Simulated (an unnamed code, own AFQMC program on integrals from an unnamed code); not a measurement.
# AlBGeH (quartet): quantum Monte Carlo beside coupled cluster at distance Al1–H4 = 3.466 Å, cc-pVDZ

Aim: compute AlBGeH (quartet) with auxiliary-field quantum Monte Carlo on the same integrals as coupled cluster, and set the energies side by side.

Computed with the unnamed code, Gaussian basis, and an in-house AFQMC program on its integrals; all values are calculated. Level: cc-pVDZ, frozen cores.

The runs, in order: PBE (unrestricted); r2SCAN (unrestricted); PBE0 (unrestricted); B3LYP (unrestricted); wB97M-V (unrestricted); B2PLYP (unrestricted); CCSD(T) on UHF; CCSDT(Q) on UHF; Phaseless AFQMC, CISD trial on UHF; Phaseless AFQMC, single-determinant trial on UHF; CCSD(T) on ROHF; CCSDT(Q) on ROHF; Phaseless AFQMC, CISD trial on ROHF; Phaseless AFQMC, single-determinant trial on ROHF.

## Step 1: What is computed

The geometry derives from a PBE0/def2-TZVP stationary point (not a proven minimum). One bond is set to the value named and the two fragments are kept rigid. No spin-orbit coupling is included. The filled d shell of Ge may be among the frozen orbitals whatever the setting's name suggests.

4 atoms, charge 0, spin multiplicity 4.

Atoms are counted from 1 here; the program's logs count them from 0.

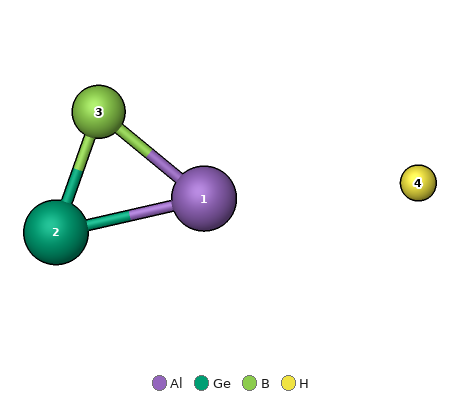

The geometry (aluminium purple, germanium teal, boron green, hydrogen yellow); atoms are numbered from 1 in the order of the file.

## Step 2: PBE (unrestricted)

File in.yaml:

```yaml
crystal:
  periodic: [false, false, false]
  atoms:
    - {symbol: Al, position_ang: [0.000000, 0.223210, 1.689195]}
    - {symbol: Ge, position_ang: [0.000000, 0.138556, -0.759141]}
    - {symbol: B, position_ang: [0.000000, -1.568788, 0.409892]}
    - {symbol: H, position_ang: [0.000000, 0.865994, 5.095071]}
basis:
  gaussian: {orbitals: cc-pVDZ}
magnetization: {spin_polarized: true, initial_magnetization: 3}
hamiltonian: {xc: {name: PBE}}
output: {orbitals: {seedname: orbitals}}
```

Launch:

```bash
$ dft run in.yaml --threads 1 --pin off --events-out ev --progress --plain --max-ram 1382MiB
```

The log of the run:

```text
Functional definition: PBE
  name "PBE"
  cite "Perdew, Burke & Ernzerhof, Phys. Rev. Lett. 77, 3865 (1996) doi:10.1103/PhysRevLett.77.3865"
  parent pbe
  parameter kappa = 0.804
  parameter beta = 0.06672455060314922
  exchange = pbe_x(kappa = kappa, mu = beta*pi^2/3)
  correlation = pbe_c(beta = beta)
840 factors; their error is unknown
mean field evaluation 1: about -63780.0938 eV, gradient 2.9e1 eV
mean field evaluation 2: about -63744.5233 eV, gradient 5.2e1 eV
mean field evaluation 4: about -63785.7514 eV, gradient 1.1e1 eV
mean field evaluation 8: about -63786.9852 eV, gradient 1.8e-1 eV
mean field evaluation 16: about -63786.9540 eV, gradient 1.5e-3 eV
mean field evaluation 32: about -63786.4492 eV, gradient 3.1e-1 eV
mean field evaluation 64: about -63785.6677 eV, gradient 5.8e-6 eV
mean field evaluation 96: about -63786.1133 eV, gradient 4.3e0 eV
mean field -63786.95403030 eV, -2344.1273242631 hartree, gradient 1.1e-5 eV, S^2 3.765197; 13 other end points of the search recorded, 0 dependent functions left out
reference -63786.95406872 eV, -2344.1273256751 hartree; 27, 24 occupied and 37, 40 virtual orbitals, 840 factors
Total energy: -63786.95406872 eV, -2344.1273256751 hartree
```

Wall time 8 s (1 thread of Intel Xeon 6975P-C (Granite Rapids), shared host).

From the report: ⟨S²⟩ of the determinant 3.765 (pure quartet: 3.75).

## Step 3: r2SCAN (unrestricted)

Changes to in.yaml since step 2:

```diff
@@ -10,3 +10,2 @@
 magnetization: {spin_polarized: true, initial_magnetization: 3}
-hamiltonian: {xc: {name: PBE}}
-output: {orbitals: {seedname: orbitals}}
+hamiltonian: {xc: {name: r2SCAN}}
```

Launched as before.

The log of the run, cut to the lines that bear on the results:

```text
Functional definition: r2SCAN
  name "r2SCAN"
  cite "Furness, Kaplan, Ning, Perdew & Sun, J. Phys. Chem. Lett. 11, 8208 (2020) doi:10.1021/acs.jpclett.0c02405"
  cite "Furness, Kaplan, Ning, Perdew & Sun, J. Phys. Chem. Lett. 11, 9248 (2020) doi:10.1021/acs.jpclett.0c03077"
  parent r2scan
[...]
840 factors; their error is unknown
[...]
mean field -63798.64167840 eV, -2344.5568374086 hartree, gradient 1.7e-5 eV, S^2 3.799858; 12 other end points of the search recorded, 0 dependent functions left out
reference -63798.64169229 eV, -2344.5568379190 hartree; 27, 24 occupied and 37, 40 virtual orbitals, 840 factors
Total energy: -63798.64169229 eV, -2344.5568379190 hartree
```

Wall time 18 s (1 thread of Intel Xeon 6975P-C (Granite Rapids), shared host).

From the report: ⟨S²⟩ of the determinant 3.800 (pure quartet: 3.75).

## Step 4: PBE0 (unrestricted)

Changes to in.yaml since step 3:

```diff
@@ -10,2 +10,3 @@
 magnetization: {spin_polarized: true, initial_magnetization: 3}
-hamiltonian: {xc: {name: r2SCAN}}
+hamiltonian: {xc: {name: PBE0}}
+output: {orbitals: {seedname: orbitals}}
```

The command is unchanged.

The log of the run, cut to the lines that bear on the results:

```text
Functional definition: PBE0
  name "PBE0"
  cite "Adamo & Barone, J. Chem. Phys. 110, 6158 (1999) doi:10.1063/1.478522"
  cite "Perdew, Burke & Ernzerhof, Phys. Rev. Lett. 77, 3865 (1996) doi:10.1103/PhysRevLett.77.3865"
  parent pbe
[...]
686 factors; integrals over basis functions are off by at most 7.6e-4 eV
[...]
mean field -63788.92736075 eV, -2344.1998428196 hartree, gradient 1.3e-5 eV, S^2 3.780026; 4 other end points of the search recorded, 0 dependent functions left out
reference -63788.92738957 eV, -2344.1998438788 hartree; 27, 24 occupied and 37, 40 virtual orbitals, 686 factors
Total energy: -63788.92738957 eV, -2344.1998438788 hartree
```

Run time: 4.4 s. Hardware: 1 thread of Intel Xeon 6975P-C (Granite Rapids), shared host.

From the report: ⟨S²⟩ of the determinant 3.780 (pure quartet: 3.75).

## Step 5: B3LYP (unrestricted)

Changes to in.yaml since step 4:

```diff
@@ -10,3 +10,2 @@
 magnetization: {spin_polarized: true, initial_magnetization: 3}
-hamiltonian: {xc: {name: PBE0}}
-output: {orbitals: {seedname: orbitals}}
+hamiltonian: {xc: {name: B3LYP}}
```

The command is unchanged.

The log of the run, cut to the lines that bear on the results:

```text
Functional definition: B3LYP
  name "B3LYP"
  cite "Stephens, Devlin, Chabalowski & Frisch, J. Phys. Chem. 98, 11623 (1994) doi:10.1021/j100096a001"
  cite "Becke, Phys. Rev. A 38, 3098 (1988) doi:10.1103/PhysRevA.38.3098"
  cite "Lee, Yang & Parr, Phys. Rev. B 37, 785 (1988) doi:10.1103/PhysRevB.37.785"
  cite "Vosko, Wilk & Nusair, Can. J. Phys. 58, 1200 (1980) doi:10.1139/p80-159"
[...]
686 factors; integrals over basis functions are off by at most 7.6e-4 eV
[...]
mean field -63801.83598832 eV, -2344.6742261331 hartree, gradient 1.2e-5 eV, S^2 3.768019; 8 other end points of the search recorded, 0 dependent functions left out
reference -63801.83623063 eV, -2344.6742350377 hartree; 27, 24 occupied and 37, 40 virtual orbitals, 686 factors
Total energy: -63801.83623063 eV, -2344.6742350377 hartree
```

It took 6 s on 1 thread of Intel Xeon 6975P-C (Granite Rapids), shared host.

From the report: ⟨S²⟩ of the determinant 3.768 (pure quartet: 3.75).

## Step 6: wB97M-V (unrestricted)

Changes to in.yaml since step 5:

```diff
@@ -10,2 +10,3 @@
 magnetization: {spin_polarized: true, initial_magnetization: 3}
-hamiltonian: {xc: {name: B3LYP}}
+hamiltonian: {xc: {name: wB97M-V}}
+output: {orbitals: {seedname: orbitals}}
```

Same command.

The log of the run, cut to the lines that bear on the results:

```text
Functional definition: wB97M-V
  name "wB97M-V"
  cite "Mardirossian & Head-Gordon, J. Chem. Phys. 144, 214110 (2016) doi:10.1063/1.4952647"
  cite "Becke, J. Chem. Phys. 107, 8554 (1997) doi:10.1063/1.475007"
  cite "Vydrov & Van Voorhis, J. Chem. Phys. 133, 244103 (2010) doi:10.1063/1.3521275"
  # Of w^i u^j: cxij and so on, Table III.
[...]
  gx(w, u) = 1 - cx + cx01*u + cx10*w
  gss(w, u) = css00 + css04*u^4 + css10*w + css20*w^2 + css43*w^4*u^3
  gos(w, u) = cos00 + cos10*w + (cos20 + cos21*u)*w^2 + (cos60 + cos61*u)*w^6
[...]
      + integral(e_c_pw_mod_opposite_spin*gos(b97_w_opposite, b97_u_opposite)) + vv10(b, c)
686 factors; integrals over basis functions are off by at most 7.6e-4 eV
210 factors; integrals over basis functions are off by at most 3.3e-5 eV
[...]
mean field -63795.90558987 eV, -2344.4562880097 hartree, gradient 7.0e-6 eV, S^2 3.776924; 7 other end points of the search recorded, 0 dependent functions left out
reference -63795.90562910 eV, -2344.4562894515 hartree; 27, 24 occupied and 37, 40 virtual orbitals, 686 factors
Total energy: -63795.90562910 eV, -2344.4562894515 hartree
```

Run time: 45 s. Hardware: 1 thread of Intel Xeon 6975P-C (Granite Rapids), shared host; peak memory 0.34 GiB.

From the report: ⟨S²⟩ of the determinant 3.777 (pure quartet: 3.75).

## Step 7: B2PLYP (unrestricted)

Changes to in.yaml since step 6:

```diff
@@ -10,3 +10,3 @@
 magnetization: {spin_polarized: true, initial_magnetization: 3}
-hamiltonian: {xc: {name: wB97M-V}}
-output: {orbitals: {seedname: orbitals}}
+hamiltonian: {xc: {name: B2PLYP}}
+correlation: {electrons: outside_noble_gas}
```

Same command.

The log of the run, cut to the lines that bear on the results:

```text
Functional definition: B2PLYP
  name "B2PLYP"
  cite "Grimme, J. Chem. Phys. 124, 034108 (2006) doi:10.1063/1.2148954"
  cite "Becke, Phys. Rev. A 38, 3098 (1988) doi:10.1103/PhysRevA.38.3098"
  cite "Lee, Yang & Parr, Phys. Rev. B 37, 785 (1988) doi:10.1103/PhysRevB.37.785"
[...]
686 factors; integrals over basis functions are off by at most 7.6e-4 eV
[...]
mean field -63782.62259132 eV, -2343.9681468168 hartree, gradient 2.5e-6 eV, S^2 3.804071; 10 other end points of the search recorded, 0 dependent functions left out
20 core orbitals not correlated: weight in the atoms' cores, before any rotation towards them, 0.999 or more for the frozen orbitals, at most 0.000 for the correlated occupied ones
reference -63782.62274595 eV, -2343.9681524993 hartree; 7, 4 occupied and 37, 40 virtual orbitals, 686 factors
second order -7.44850495 eV of doubles, -0.00000000 eV of singles
Total energy: -63784.63384229 eV, -2344.0420589265 hartree
```

It took 16 s on 1 thread of Intel Xeon 6975P-C (Granite Rapids), shared host.

From the report: ⟨S²⟩ of the determinant 3.804 (pure quartet: 3.75).

## Step 8: CCSD(T) on UHF

Changes to in.yaml since step 7:

```diff
@@ -10,3 +10,2 @@
 magnetization: {spin_polarized: true, initial_magnetization: 3}
-hamiltonian: {xc: {name: B2PLYP}}
-correlation: {electrons: outside_noble_gas}
+correlation: {method: ccsd_t, electrons: outside_noble_gas, hamiltonian_folder: ham}
```

Launched as before.

The log of the run, cut to the lines that bear on the results:

```text
Functional definition: HF
  name "HF"
  cite "Fock, Z. Phys. 61, 126 (1930) doi:10.1007/BF01340294"
  parent pbe
[...]
686 factors; integrals over basis functions are off by at most 7.6e-4 eV
[...]
mean field -63737.34105014 eV, -2342.3040808713 hartree, gradient 3.2e-6 eV, S^2 4.720361; 26 other end points of the search recorded, 0 dependent functions left out
determinant -63737.34105014 eV, -2342.3040808713 hartree, with singles and doubles -63742.65210730 eV, -2342.4992586217 hartree
determinant -63737.20836028 eV, -2342.2992046088 hartree, with singles and doubles -63742.52972757 eV, -2342.4947612496 hartree
determinant -63737.20294909 eV, -2342.2990057514 hartree, with singles and doubles -63743.08182461 eV, -2342.5150504416 hartree
determinant -63736.99001677 eV, -2342.2911806327 hartree, with singles and doubles -63742.56503636 eV, -2342.4960588239 hartree
[...]
determinant -63737.34105014 eV, -2342.3040808713 hartree, with singles and doubles -63742.70529119 eV, -2342.5012130937 hartree
determinant -63737.20294909 eV, -2342.2990057514 hartree, with singles and doubles -63743.10557335 eV, -2342.5159231920 hartree
determinant -63736.99001677 eV, -2342.2911806327 hartree, with singles and doubles -63742.63714092 eV, -2342.4987086176 hartree
determinant -63736.60322510 eV, -2342.2769663010 hartree, with singles and doubles -63742.71597779 eV, -2342.5016058191 hartree
[...]
20 core orbitals not correlated: weight in the atoms' cores, before any rotation towards them, 1.000 or more for the frozen orbitals, at most 0.000 for the correlated occupied ones
reference -63737.20294909 eV, -2342.2990057514 hartree; 7, 4 occupied and 37, 40 virtual orbitals, 686 factors
second order -4.83217801 eV of doubles, -0.00000000 eV of singles
cycle   1  -5.90262796 eV  change   -3.7e-6 eV  update   3.6e-6
perturbative correction -0.46326206 eV, -0.0170245667 hartree
Total energy: -63743.56883911 eV, -2342.5329478946 hartree
```

Wall time 45 s (1 thread of Intel Xeon 6975P-C (Granite Rapids), shared host).

From the report: ⟨S²⟩ of the determinant 4.253 (pure quartet: 3.75); correlation -6.3659 eV; T1 0.084; largest double amplitude 0.09. The determinant of CCSD(T) (⟨S²⟩ 4.25) is far from a pure spin state, so its energy mixes those of several spin states; high orders of coupled cluster remove much of that, low ones don't.

This run also writes the integrals to the folder ham.

## Step 9: CCSDT(Q) on UHF

Changes to in.yaml since step 8:

```diff
@@ -10,2 +10,2 @@
 magnetization: {spin_polarized: true, initial_magnetization: 3}
-correlation: {method: ccsd_t, electrons: outside_noble_gas, hamiltonian_folder: ham}
+correlation: {method: ccsdt_q, electrons: outside_noble_gas}
```

Same command.

The log of the run, cut to the lines that bear on the results:

```text
Functional definition: HF
  name "HF"
  cite "Fock, Z. Phys. 61, 126 (1930) doi:10.1007/BF01340294"
  parent pbe
[...]
1235 factors; integrals over basis functions are off by at most 1.4e-7 eV
[...]
mean field -63737.34113097 eV, -2342.3040838415 hartree, gradient 2.3e-6 eV, S^2 4.720362; 26 other end points of the search recorded, 0 dependent functions left out
determinant -63737.34113097 eV, -2342.3040838415 hartree, with singles and doubles -63742.65219394 eV, -2342.4992618057 hartree
determinant -63737.20843395 eV, -2342.2992073160 hartree, with singles and doubles -63742.52980392 eV, -2342.4947640554 hartree
determinant -63737.20303996 eV, -2342.2990090906 hartree, with singles and doubles -63743.08191162 eV, -2342.5150536392 hartree
determinant -63736.99010652 eV, -2342.2911839312 hartree, with singles and doubles -63742.56512522 eV, -2342.4960620895 hartree
[...]
determinant -63737.20303996 eV, -2342.2990090906 hartree, with singles and doubles -63743.10566042 eV, -2342.5159263914 hartree
determinant -63736.99010652 eV, -2342.2911839312 hartree, with singles and doubles -63742.63722875 eV, -2342.4987118451 hartree
determinant -63736.60330787 eV, -2342.2769693426 hartree, with singles and doubles -63742.71606378 eV, -2342.5016089790 hartree
[...]
20 core orbitals not correlated: weight in the atoms' cores, before any rotation towards them, 1.000 or more for the frozen orbitals, at most 0.000 for the correlated occupied ones
reference -63737.20303996 eV, -2342.2990090906 hartree; 7, 4 occupied and 37, 40 virtual orbitals, 1235 factors
second order -4.83218025 eV of doubles, -0.00000000 eV of singles
cycle   1  -5.24624387 eV  change   -4.1e-1 eV  update   1.4e-1
[...]
cycle  29  -6.45641183 eV  change   -4.2e-8 eV  update   1.2e-6
perturbative correction -0.06748840 eV, -0.0024801531 hartree
Total energy: -63743.72694019 eV, -2342.5387580020 hartree
```

Run time: 96 s. Hardware: 1 thread of Intel Xeon 6975P-C (Granite Rapids), shared host; peak memory 0.51 GiB.

From the report: ⟨S²⟩ of the determinant 4.253 (pure quartet: 3.75); correlation -6.5239 eV; T1 0.099; largest double amplitude 0.11. The determinant of CCSDT(Q) (⟨S²⟩ 4.25) is far from a pure spin state, so its energy mixes those of several spin states; high orders of coupled cluster remove much of that, low ones don't.

## Step 10: Phaseless AFQMC, CISD trial on UHF

It reads the integrals that the CCSD(T) run on this determinant wrote.

Launch:

```bash
$ afqmc ham --method phaseless --trial cisd --walkers 60 --populations 1 --least-time 40 --time-step 0.005 --steps-per-block 50 --equilibration-blocks 40 --max-blocks 300 --target-error 0.0008 --factor-cut 1e-05 --start spin_pure --seed 9496 --release-times 0.24,0.51,0.99,1.62,2.4 --release-step 0.03 --release-every 4 --taylor-order 6
```

The log of the run:

```text
orbitals 44  electrons 7 4  factors 349 of 686
reference energy -2342.29900575 Eh
CCSD correlation -0.21691764 Eh in 22 cycles, weight of the determinant in the CISD state 0.7053
energy of the start -2342.490342 Eh
 block  time / (1/Eh)  mean weight  energy / Eh
     1     0.250  0.9989  -2342.495942
     2     0.500  0.9996  -2342.501975
     3     0.750  0.9993  -2342.508921
     4     1.000  1.0009  -2342.516265
     5     1.250  1.0000  -2342.519150
     6     1.500  1.0015  -2342.520543
     7     1.750  1.0001  -2342.523903
     8     2.000  1.0001  -2342.522788
     9     2.250  0.9985  -2342.524501
    10     2.500  0.9996  -2342.532471
    17     4.250  0.9992  -2342.538700
    25     6.250  1.0009  -2342.532071
    33     8.250  1.0008  -2342.539082
    41    10.250  1.0022  -2342.535040
    49    12.250  1.0016  -2342.532611
    57    14.250  0.9973  -2342.536052
    65    16.250  1.0004  -2342.536789
    73    18.250  1.0010  -2342.558520
    81    20.250  1.0000  -2342.525745
    89    22.250  0.9994  -2342.525562
    97    24.250  1.0019  -2342.522585
   105    26.250  1.0009  -2342.525770
   113    28.250  1.0005  -2342.538466
   121    30.250  0.9986  -2342.536102
   129    32.250  0.9998  -2342.534044
   137    34.250  0.9998  -2342.523144
   145    36.250  1.0004  -2342.534887
   153    38.250  1.0004  -2342.545981
   161    40.250  1.0007  -2342.535527
   169    42.250  0.9992  -2342.531389
   177    44.250  0.9991  -2342.529044
   185    46.250  1.0017  -2342.534165
   193    48.250  0.9994  -2342.537174
   201    50.250  1.0004  -2342.542845
   209    52.250  1.0024  -2342.540338
   217    54.250  1.0008  -2342.523233
   225    56.250  1.0007  -2342.541603
   233    58.250  1.0009  -2342.540673
   241    60.250  1.0021  -2342.526718
   249    62.250  1.0014  -2342.531898
   257    64.250  0.9992  -2342.524989
   265    66.250  0.9998  -2342.528703
   273    68.250  0.9998  -2342.528259
   281    70.250  1.0013  -2342.537041
   289    72.250  0.9993  -2342.529962
   297    74.250  0.9982  -2342.521833
   305    76.250  0.9976  -2342.544708
   313    78.250  0.9992  -2342.539038
   321    80.250  0.9993  -2342.533710
   329    82.250  0.9988  -2342.522504
   337    84.250  0.9996  -2342.552804
blocks merged  error / Eh  count
     1  0.000524  300
     2  0.000659  150
     4  0.000824  75
     8  0.000869  37
    16  0.000934  18
    32  0.001105  9
released: time / (1/Eh)  energy / Eh  error  mean overlap
  0.24  -2342.533574  0.000942  1.0079
  0.51  -2342.534651  0.000847  1.0094
  0.99  -2342.535830  0.000987  1.0213
  1.62  -2342.536706  0.001251  1.0157
  2.40  -2342.537790  0.001553  1.0123
energy -2342.533735 +/- 0.000934 Eh
```

Energy -63743.5903 ± 0.0254 eV. Caveats: constraint bias not in the error.

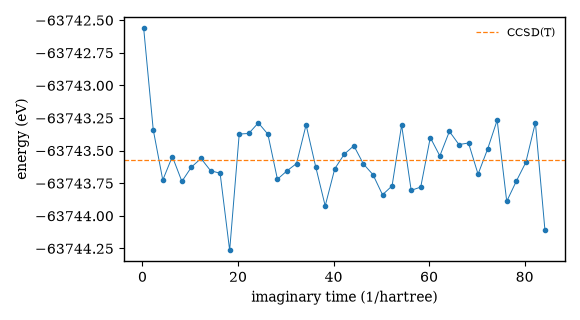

Block energies along the walk.

## Step 11: Phaseless AFQMC, single-determinant trial on UHF

It reads the integrals that the CCSD(T) run on this determinant wrote.

Launch:

```bash
$ afqmc ham --method phaseless --trial hf --walkers 120 --populations 1 --least-time 40 --time-step 0.005 --steps-per-block 20 --equilibration-blocks 160 --max-blocks 600 --target-error 0.0024000000000000002 --factor-cut 1e-05 --start spin_pure --seed 556 --taylor-order 6
```

The log of the run:

```text
orbitals 44  electrons 7 4  factors 349 of 686
reference energy -2342.29900575 Eh
CCSD correlation -0.21691764 Eh in 22 cycles, weight of the determinant in the CISD state 0.7053
energy of the start -2342.306413 Eh
 block  time / (1/Eh)  mean weight  energy / Eh
     1     0.100  1.0011  -2342.333546
     2     0.200  1.0022  -2342.356230
     3     0.300  1.0004  -2342.373206
     4     0.400  1.0014  -2342.397320
     5     0.500  0.9994  -2342.413690
     6     0.600  1.0002  -2342.420885
     7     0.700  1.0006  -2342.429144
     8     0.800  1.0000  -2342.441191
     9     0.900  1.0003  -2342.446099
    10     1.000  0.9999  -2342.456160
    15     1.500  0.9995  -2342.472969
    29     2.900  1.0004  -2342.507327
    43     4.300  0.9979  -2342.544539
    57     5.700  0.9993  -2342.510738
    71     7.100  1.0010  -2342.533175
    85     8.500  0.9992  -2342.529692
    99     9.900  0.9993  -2342.554114
   113    11.300  0.9990  -2342.539002
   127    12.700  1.0012  -2342.553123
   141    14.100  0.9992  -2342.514993
   155    15.500  0.9994  -2342.537643
   169    16.900  1.0002  -2342.529408
   183    18.300  0.9982  -2342.536631
   197    19.700  1.0007  -2342.542206
   211    21.100  0.9988  -2342.527790
   225    22.500  0.9981  -2342.522066
   239    23.900  1.0005  -2342.513108
   253    25.300  1.0006  -2342.516370
   267    26.700  1.0004  -2342.520011
   281    28.100  0.9994  -2342.527922
   295    29.500  1.0016  -2342.591391
   309    30.900  1.0005  -2342.537117
   323    32.300  0.9990  -2342.517448
   337    33.700  1.0041  -2342.490651
   351    35.100  0.9995  -2342.527533
   365    36.500  0.9989  -2342.516178
   379    37.900  1.0017  -2342.534396
   393    39.300  1.0002  -2342.530630
   407    40.700  0.9993  -2342.520196
   421    42.100  1.0003  -2342.522960
   435    43.500  1.0005  -2342.547815
   449    44.900  1.0027  -2342.535306
   463    46.300  1.0012  -2342.537989
   477    47.700  1.0012  -2342.551560
   491    49.100  1.0007  -2342.551001
   505    50.500  0.9997  -2342.554737
   519    51.900  1.0014  -2342.528960
   533    53.300  0.9999  -2342.512073
   547    54.700  1.0006  -2342.553561
blocks merged  error / Eh  count
     1  0.000803  400
     2  0.001080  200
     4  0.001443  100
     8  0.001894  50
    16  0.002313  25
    32  0.002649  12
energy -2342.531596 +/- 0.002313 Eh
```

Energy -63743.5320 ± 0.0629 eV. Caveats: constraint bias not in the error.

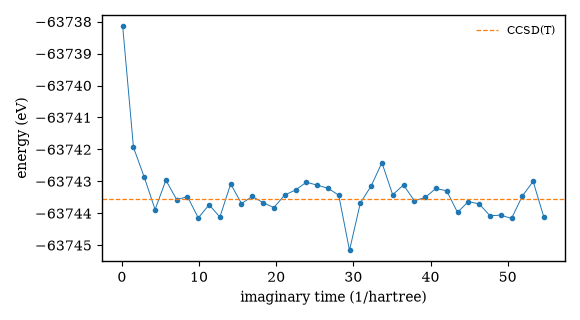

Block energies along the walk.

(Continued in part 2 of 2.)
